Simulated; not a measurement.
# Ag_Ca in CaO: formation energy and charge states

Ag on a Ca site (Ag_Ca) in CaO (Fm3̄m), in a supercell of 54 atoms, by r²SCAN. Formation energies are given with chemical potentials of the pure elements. For Ca that is the Ca-rich limit. Other conditions shift all charge states alike, by an amount that depends on the compounds of Ag too. Each straight piece belongs to one charge state, whose charge is the slope; dots mark the transition levels.

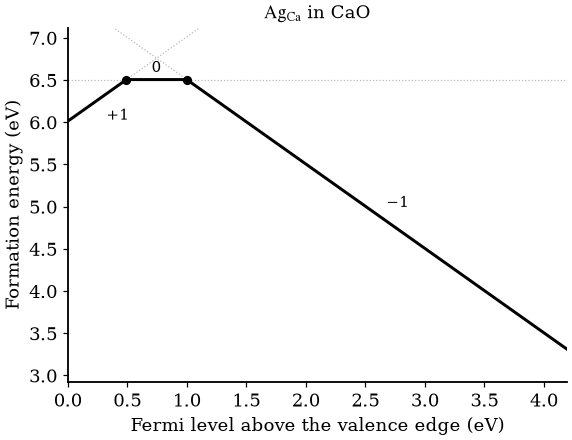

**Which charge state is the lowest with the Fermi level 2.5 eV above the valence edge, and what does the defect cost there?** −1, at 5.00 eV.

**Where is the level ε(+1/0)?** 0.49 eV above the valence edge, which is 3.70 eV below the conduction edge.

**Does it act as a donor or an acceptor when the Fermi level is in the middle of the gap?** As an acceptor: it is negatively charged.

Charge states from +1 to −1 were run. The corrections for finite cell size reach 0.26 eV. The gap is 4.20 eV in r²SCAN, as a rule still less than the measured one. The chemical potential of Ag is that of the pure element; where a compound with the host's elements holds it more firmly, the true limit is lower, which raises all these energies alike and leaves the levels alone.

Unless a measurement is named, the values are calculated.

Measured cost of this study's runs, whether or not they are used above, all on 4 threads of Intel Xeon 6975P-C (Granite Rapids), shared host:

| run | level | formula | atoms | charge | k-mesh | cutoff | runs | wall time |
| --- | --- | --- | --- | --- | --- | --- | --- | --- |
| relaxation of atoms | r2SCAN | Ca26AgO27 | 54 | -1 | 1×1×1 | 500 eV | 1 | 37 s |
| relaxation of atoms | r2SCAN, spin-polarised | Ca26AgO27 | 54 | 0 | 1×1×1 | 500 eV | 1 | 2 min |
| relaxation of atoms | r2SCAN | Ca26AgO27 | 54 | +1 | 1×1×1 | 500 eV | 1 | 93 s |
| relaxation of atoms | r2SCAN, spin-polarised | Ca26AgO27 | 54 | +1 | 1×1×1 | 500 eV | 1 | 85 s |
| SCF and bands | r2SCAN | CaO | 2 | 0 | 3×3×3 | 500 eV | 1 | 0.6 s |
| SCF, from a saved state | r2SCAN | Ca26AgO27 | 54 | -1 | 2×2×2 | 500 eV | 1 | 39 s |
| SCF, from a saved state | r2SCAN, spin-polarised | Ca26AgO27 | 54 | 0 | 2×2×2 | 500 eV | 3 | 1.7 to 2.2 min each |
| SCF and fields at the nuclei, from a saved state | r2SCAN, spin-polarised | Ca26AgO27 | 54 | 0 | 2×2×2 | 500 eV | 1 | 84 s |
| SCF, from a saved state | r2SCAN | Ca26AgO27 | 54 | +1 | 2×2×2 | 500 eV | 1 | 41 s |
| SCF and fields at the nuclei, from a saved state | r2SCAN, spin-polarised | Ca26AgO27 | 54 | +1 | 2×2×2 | 500 eV | 1 | 90 s |
| SCF and bands | r2SCAN | CaO | 2 | 0 | 6×6×6 | 500 eV | 1 | 0.73 s |
| place-levels (post-processing) | r2SCAN | Ca26AgO27 | 54 | 0 | – | – | 1 | 0.32 s |

Each time is that of one step. Some steps read the files of earlier runs, which need not all be listed here.
